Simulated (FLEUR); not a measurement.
**A series of single points on InAs**

System: InAs (2 atoms in the cell).
Method: Kohn-Sham DFT of a periodic cell, PBEsol, all-electron, no spin polarisation (FLEUR MaX-R8.1 (later development tree)).

The 7 runs differ only in the geometry, by an even scaling of the cell at fixed fractional positions. The structure derives from an entry of the Crystallography Open Database.

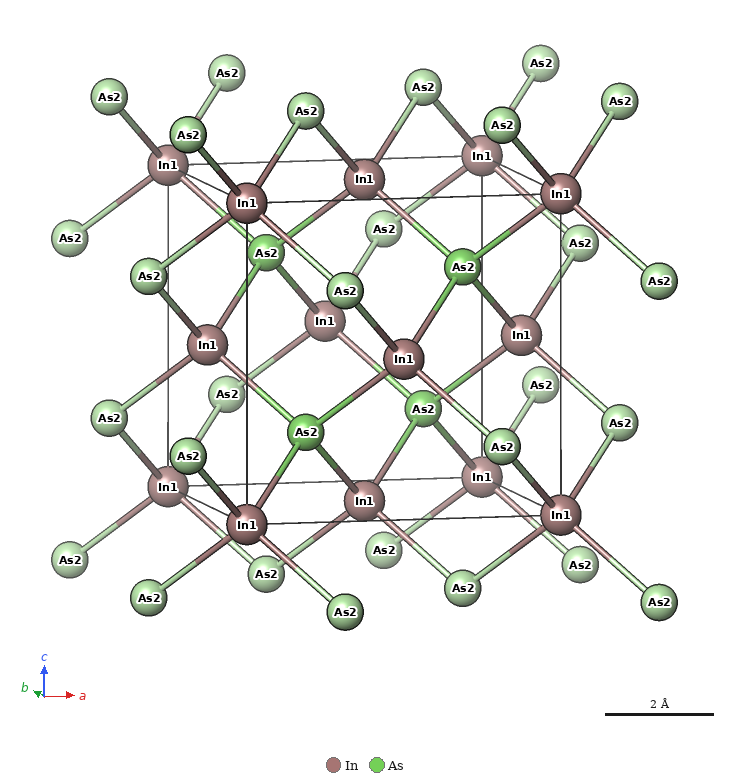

Figure 1. The structure of run 4 (ball-and-stick view of the cell 4 times as large as that of the calculation, set on its symmetry axes, seen slightly off an axis; neighbours outside the cell are drawn fainter; atoms are numbered from 1 in the order of the input). An atom can appear more than once, as a periodic image.

## Input of run 4
```
<?xml version="1.0" encoding="UTF-8" standalone="no"?>
<fleurInput fleurInputVersion="0.39">
   <comment>
      InAs                                                                                                
   </comment>
   <calculationSetup>
      <cutoffs Kmax="4.56" Gmax="14.1" GmaxXC="14.1" numbands="0"/>
      <scfLoop itmax="60" minDistance="0.00001" maxIterBroyd="15" imix="Anderson" alpha="0.05" precondParam="0.0" spinf="2.0" sdNocoIR="T"/>
      <coreElectrons ctail="T" frcor="F" kcrel="0" coretail_lmax="0"/>
      <xcFunctional name="PBEs" relativisticCorrections="F"/>
      <magnetism jspins="1"/>
      <soc l_soc="F" theta="0.0" phi="0.0" spav="F"/>
      <expertModes spex="0" secvar="F"/>
      <geometryOptimization l_f="F" forcealpha="1.0" forcemix="BFGS" epsdisp="0.00001" epsforce="0.00001"/>
      <ldaU l_linMix="F" mixParam="0.05" spinf="1.0"/>
   </calculationSetup>
   <cell>
      <bzIntegration valenceElectrons="42.0" mode="hist" fermiSmearingEnergy="0.00183747">
         <kPointListSelection listName="default-1"/>
         <!-- k-points included here -->
         <xi:include xmlns:xi="http://www.w3.org/2001/XInclude" href="kpts.xml"> </xi:include>
      </bzIntegration>
      <!-- symmetry operations included here -->
      <xi:include xmlns:xi="http://www.w3.org/2001/XInclude" href="sym.xml"> </xi:include>
      <bulkLattice scale="1.0">
         <bravaisMatrix>
            <row-1>    0.0000000000000000     5.7031934440427996     5.7031934440427996</row-1>
            <row-2>    5.7031934440427996     0.0000000000000000     5.7031934440427996</row-2>
            <row-3>    5.7031934440427996     5.7031934440427996     0.0000000000000000</row-3>
         </bravaisMatrix>
      </bulkLattice>
   </cell>
   <atomSpecies>
      <species name="Indium (In)" element="In" atomicNumber="49">
         <mtSphere radius="2.28" gridPoints="777" logIncrement="0.017"/>
         <atomicCutoffs lmax="9" lnonsphr="9"/>
         <electronConfig flipSpins="F">
            <coreConfig>(1s1/2) (2s1/2) (2p1/2) (2p3/2) (3s1/2) (3p1/2) (3p3/2) (3d3/2) (3d5/2)</coreConfig>
            <valenceConfig>(4s1/2) (4p1/2) (4p3/2) (5s1/2) (4d3/2) (4d5/2) (5p1/2) (5p3/2)</valenceConfig>
            <stateOccupation state="(5p1/2)" spinUp="0.166667" spinDown="0.166667"/>
            <stateOccupation state="(5p3/2)" spinUp="0.333333" spinDown="0.333333"/>
         </electronConfig>
         <energyParameters s="5" p="5" d="4" f="4"/>
         <lo type="SCLO" l="0" n="4" eDeriv="0"/>
         <lo type="SCLO" l="1" n="4" eDeriv="0"/>
         <lo type="SCLO" l="1" n="4" eDeriv="1"/>
         <lo type="SCLO" l="2" n="4" eDeriv="2"/>
         <lo type="SCLO" l="3" n="4" eDeriv="2"/>
      </species>
      <species name="Arsenic (As)" element="As" atomicNumber="33">
         <mtSphere radius="2.15" gridPoints="735" logIncrement="0.017"/>
         <atomicCutoffs lmax="9" lnonsphr="9"/>
         <electronConfig flipSpins="F">
            <coreConfig>(1s1/2) (2s1/2) (2p1/2) (2p3/2) (3s1/2)</coreConfig>
            <valenceConfig>(3p1/2) (3p3/2) (4s1/2) (3d3/2) (3d5/2) (4p1/2) (4p3/2)</valenceConfig>
            <stateOccupation state="(4p1/2)" spinUp="0.500000" spinDown="0.500000"/>
            <stateOccupation state="(4p3/2)" spinUp="1.000000" spinDown="1.000000"/>
         </electronConfig>
         <energyParameters s="4" p="4" d="3" f="4"/>
         <lo type="SCLO" l="1" n="3" eDeriv="0"/>
         <lo type="SCLO" l="1" n="3" eDeriv="1"/>
         <lo type="HELO" l="2" n="4" eDeriv="0"/>
         <lo type="HELO" l="2" n="4" eDeriv="1"/>
         <lo type="SCLO" l="0" n="4" eDeriv="2"/>
         <lo type="SCLO" l="3" n="4" eDeriv="2"/>
      </species>
   </atomSpecies>
   <atomGroups>
      <atomGroup species="Indium (In)">
         <relPos label="                   1">.0000000000 .0000000000 .0000000000</relPos>
         <force calculate="T" relaxXYZ="TTT"/>
      </atomGroup>
      <atomGroup species="Arsenic (As)">
         <relPos label="                   2">-1.000/4.000 -1.000/4.000 -1.000/4.000</relPos>
         <force calculate="T" relaxXYZ="TTT"/>
      </atomGroup>
   </atomGroups>
   <output dos="F" band="F" slice="F">
      <checks vchk="F" cdinf="F"/>
      <bandDOS minEnergy="-.5*Htr" maxEnergy="0.5*Htr" sigma="0.015" storeEVData="T"/>
      <vacuumDOS vacdos="F" integ="F" star="F" nstars="0" locx1="0.0" locy1="0.0" locx2="0.0" locy2="0.0" nstm="0" tworkf="0.0"/>
      <unfoldingBand unfoldBand="F" supercellX="1" supercellY="1" supercellZ="1"/>
      <plotting iplot="0" polar="F">
         <plot TwoD="T" vec1="  1.0  0.0  0.0" vec2="  0.0  1.0  0.0" vec3="  0.0  0.0  1.0" zero="  0.0  0.0  0.0" file="plot"/>
      </plotting>
      <chargeDensitySlicing numkpt="0" minEigenval="0.0" maxEigenval="0.0" nnne="0" pallst="F"/>
      <specialOutput eonly="F"/>
      <moessbauerParams electricFieldGradient="T" isomerShift="T" coreHyperfine="T" valenceHyperfine="T"/>
      <magneticCircularDichroism mcd="F" energyLo="-10.0" energyUp="0.0"/>
   </output>
  <!-- We include the file relax.xml here to enable relaxations (see documentation) -->
  <xi:include xmlns:xi="http://www.w3.org/2001/XInclude" href="relax.xml"> <xi:fallback/> </xi:include>
</fleurInput>
```

Command:
```bash
inpgen -f crystal.txt -profile fastHighL; fleur_MPI
```

Run 6 has the same physical settings and fractional positions; its lattice vectors (Å) are:
```
   0.000000    3.057715    3.057715
   3.057715    0.000000    3.057715
   3.057715    3.057715    0.000000
```

## Results, with one run withheld

| run | volume per atom (Å³) | free energy per atom, from the lowest run given (meV) |
| --- | --- | --- |
| 1 | 25.840 | 40.57 |
| 2 | 26.389 | 22.90 |
| 3 | 26.939 | 10.67 |
| 4 | 27.489 | 3.21 |
| 5 | 28.039 | 0.00 |
| 6 | 28.588 | ? |
| 7 | 29.138 | 4.91 |

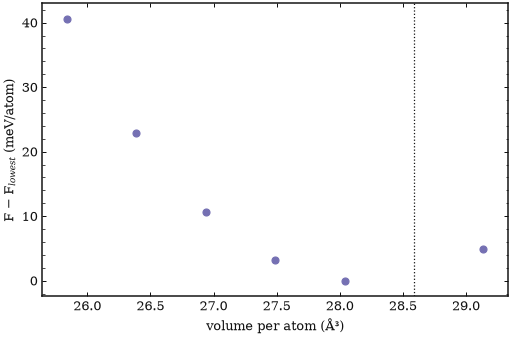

Figure 2. Free energy per atom of the runs given; the dotted line marks run 6.

Fit the runs given and predict run 6.

A cubic polynomial in V^(−2/3) (the Birch–Murnaghan form), fitted to the 6 runs given, misses them by at most 0.03 meV per atom. With x = V^(−2/3) − 0.11038 Å⁻², it reads F = 5.6295 + 4714.1 x + 9.6861e+05 x² + 2.6608e+06 x³ (meV per atom). At run 6 it gives 0.73 meV per atom, and the run itself gives 0.69. The fit has its minimum at 28.206 Å³ per atom, where V d²F/dV² gives 55.8 GPa: the bulk modulus at this level, since symmetry fixes the shape and the positions.

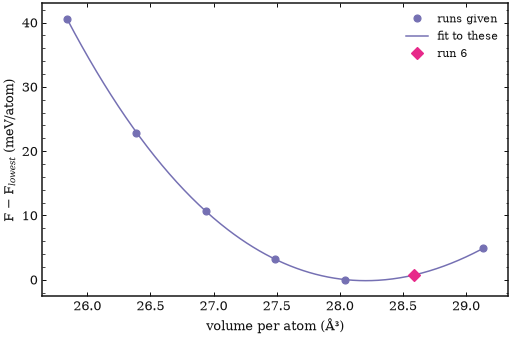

Figure 3. The fit and the withheld run.

## Output (run 6)
```
Welcome to FLEUR        (www.flapw.de)
      MaX-Release 8.1          (www.max-centre.eu)

 ========== k-point set info ==========
 Selected k-point list: default-1
 k-point list type: mesh
 8 x 8 x 8
 Number of k points: 29

 ------------Calculation Setup---------------------------
 Number of MPI-tasks      :            1
 Number of PE/node        :            1
 Number of OMP-threads    :            1
 Most efficient MPI parallelization for:
           1          29
 Additional eigenvalue parallelization possible
 Number of basis functions:          720
 Approximate size of matrices (H+S) per k-point:         0.015 GB
 --------------------------------------------------------

 Iteration:     1   Distance:       5.89882234 me/bohr^3

 Iteration:     2   Distance:       5.43981235 me/bohr^3

 Iteration:     3   Distance:       2.82222425 me/bohr^3

 Iteration:     4   Distance:       0.94666141 me/bohr^3

 Iteration:     5   Distance:       0.83582756 me/bohr^3

 Iteration:     6   Distance:       0.10938997 me/bohr^3

 Iteration:     7   Distance:       0.05023230 me/bohr^3

 Iteration:     8   Distance:       0.03650846 me/bohr^3

 Iteration:     9   Distance:       0.00468778 me/bohr^3

 Iteration:    10   Distance:       0.00259872 me/bohr^3

 Iteration:    11   Distance:       0.00070731 me/bohr^3

 Iteration:    12   Distance:       0.00011129 me/bohr^3

 Iteration:    13   Distance:       0.00008307 me/bohr^3

 Iteration:    14   Distance:       0.00000679 me/bohr^3

 ********************************************************************
 Run finished successfully
 Stop message:
   all done
 ********************************************************************
```

Wall times with 2 atoms in the input: PBEsol equation of state (6 runs), 2.4 to 3 min each; PBEsol single point, 2.8 min. They ran on one thread of AMD EPYC 7R43 (Zen 3). This isn't a like-for-like benchmark. The hosts were shared with other jobs, which can slow a run.
